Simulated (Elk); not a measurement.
# Energy of BiTe along an even scaling of the cell

System: BiTe (Fm-3m, 2 atoms in the cell).
Method: Kohn-Sham DFT of a periodic cell, PBEsol, APW+lo converged, no spin polarisation (Elk 11.2.3 (patched build)).

The 7 runs differ only in the geometry, by an even scaling of the cell at fixed fractional positions. The structure derives from an entry of the Crystallography Open Database.

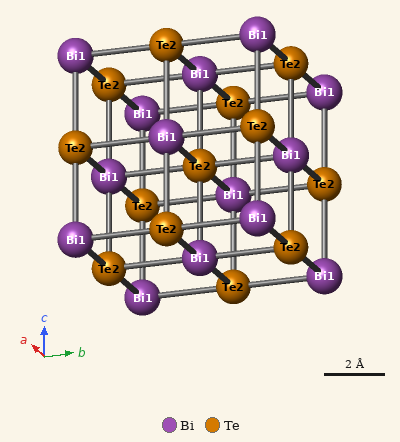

Figure 1. The structure of run 4 (ball-and-stick view of the cell 4 times as large as that of the calculation, set on its symmetry axes, seen at an oblique angle; atoms are numbered from 1 in the order of the input). An atom can appear more than once, as a periodic image.

### Input of run 4
```
tasks
  0

xctype
  22

rgkmax
  10.0

gmaxvr
  20.0

lmaxapw
  10

lmaxo
  8

nrmtscf
  1.5

nxlo
  2

lorbcnd
  .true.

nempty
  8

epspot
  1e-06

epsengy
  1e-05

maxscl
  120

stype
  3

swidth
  0.001837466

tforce
  .true.

sppath
  './'

avec
  0.00000000000 6.11326401316 6.11326401316
  6.11326401316 0.00000000000 6.11326401316
  6.11326401316 6.11326401316 0.00000000000

atoms
  2
  'Bi.in'
  1
  0.0000000000 0.0000000000 0.0000000000   0.000 0.000 0.000
  'Te.in'
  1
  0.5000000000 0.5000000000 0.5000000000   0.000 0.000 0.000

ngridk
  7 7 7
```

Command:
```bash
OMP_NUM_THREADS=2 elk
```

Run 5 has the same physical settings and fractional positions; its lattice vectors (Å) are:
```
   0.000000    3.256424    3.256424
   3.256424    0.000000    3.256424
   3.256424    3.256424    0.000000
```

### Results, with one run withheld

```csv
run,volume per atom (Å³),"free energy per atom, from the lowest run given (meV)"
1,31.824,5.07
2,32.501,0.12
3,33.178,0.00
4,33.855,4.31
5,34.532,?
6,35.209,24.21
7,35.886,39.12
```

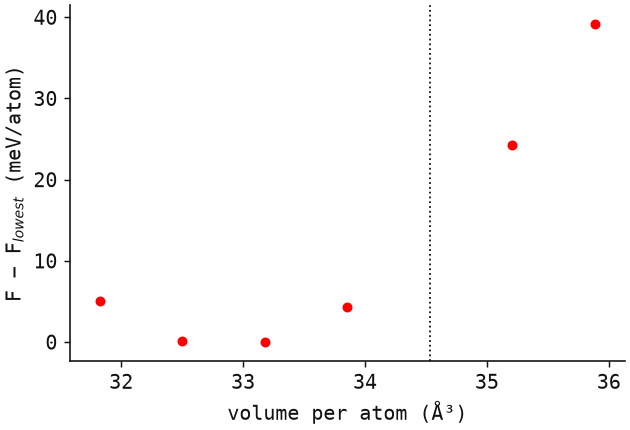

Figure 2. Free energy per atom of the runs given; the dotted line marks run 5.

Estimate the energy of run 5 from the others.

A cubic polynomial in V^(−2/3) (the Birch–Murnaghan form), fitted to the 6 runs given, misses them by at most 0.02 meV per atom. With x = V^(−2/3) − 0.09586 Å⁻², it reads F = 2.8993 − 4172.6 x + 1.2742e+06 x² + 1.37e+06 x³ (meV per atom). At run 5 it gives 12.49 meV per atom, and the run itself gives 12.56. The fit has its minimum at 32.850 Å³ per atom, where V d²F/dV² gives 52.8 GPa: the bulk modulus at this level, since symmetry fixes the shape and the positions.

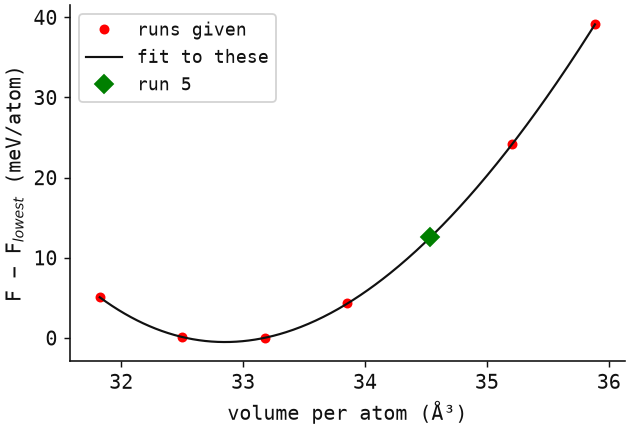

Figure 3. The fit and the withheld run.

### End of the output (run 5)
```
[...]
 interstitial                :    4.067548383
 muffin-tins (core leakage)
  species : 1 (Bi)
   atom 1                    :    81.06550845     (  0.6686293586E-03)
  species : 2 (Te)
   atom 1                    :    49.86694317     (  0.3991676143E-03)
 total in muffin-tins        :    130.9324516
 total calculated charge     :    134.9988915
 total charge                :    135.0000000
 error                       :   0.1108537407E-02

┌──────────────────────────────┐
│ Self-consistent loop stopped │
└──────────────────────────────┘

Warning : core states of species 1 leak from the muffin-tin :   0.6686293586E-03

Warning : core states of species 2 leak from the muffin-tin :   0.3991676143E-03

Wrote STATE.OUT

Warning : forces can be off the total's slope at a low rgkmax or by a GGA

Forces :
 species :    1 (Bi)
  atom :    1
   Hellmann-Feynman          :    -0.00000000    0.00000000    0.00000000
   IBS                       :     0.00000000   -0.00000000   -0.00000000
   total force               :     0.00000000   -0.00000000    0.00000000
   total magnitude           :     0.00000000
 species :    2 (Te)
  atom :    1
   Hellmann-Feynman          :    -0.00000000   -0.00000000   -0.00000000
   IBS                       :     0.00000000    0.00000000    0.00000000
   total force               :    -0.00000000    0.00000000   -0.00000000
   total magnitude           :     0.00000000
```

Warnings of the run: core states of species 1 leak from the muffin-tin; core states of species 2 leak from the muffin-tin; forces can be off the total's slope: 2 to 8 per cent in diamond at rgkmax 7 and under, 4e-4 Ha/bohr in iron by PBE: check them with a larger rgkmax. Spin–orbit coupling is left out, which matters for Bi.

Time and hardware: 7 timed runs behind this (PBEsol equation of state; inputs of 2 atoms) took 36 to 41 s of wall time each (median 39 s), on 2 threads of Arm Neoverse V1. The hosts were shared with other jobs, which can slow a run.
